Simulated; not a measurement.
# Relaxation around a Ge vacancy in Ge₃N₄

A Ge vacancy in Ge₃N₄, a crystal with space group P6₃/m: neutral, in a supercell of 55 atoms whose total spin moment was set to 2 μB. The atoms were relaxed with PBEsol.

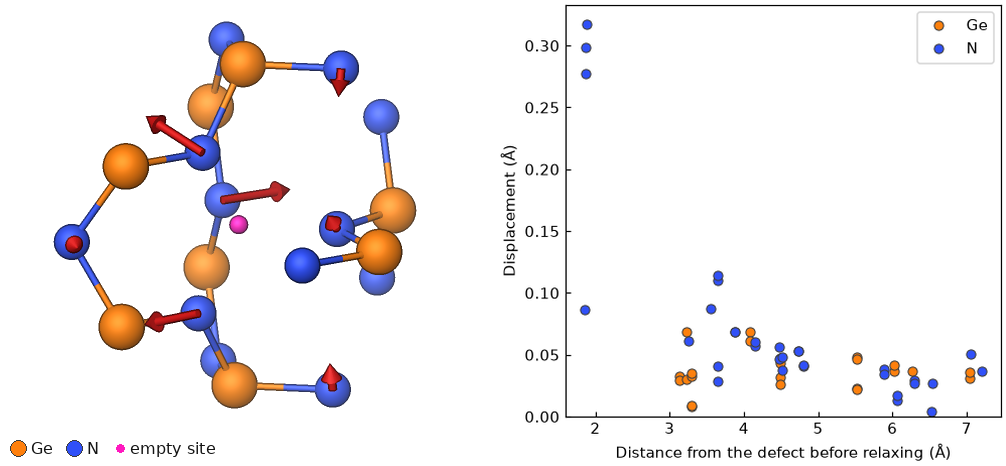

Left: the surroundings of the defect before relaxing, with arrows 5 times as long as the displacements. Right: how far each atom moves.

The nearest neighbours of the empty site are four N. Some of them move toward it and others away: N from 1.86–1.88 Å to 1.83–2.04 Å. Most of their motion is sideways. The largest displacement is 0.32 Å; beyond 4.1 Å, half the shortest distance between a defect and its periodic image, no atom moves by more than 0.07 Å.

Run time: 6.8 min on 4 threads of Arm Neoverse V1, shared host (relaxation of atoms, PBEsol, spin-polarised, Ge23N32, 55 atoms, k-mesh 1×1×1, cutoff 420 eV).
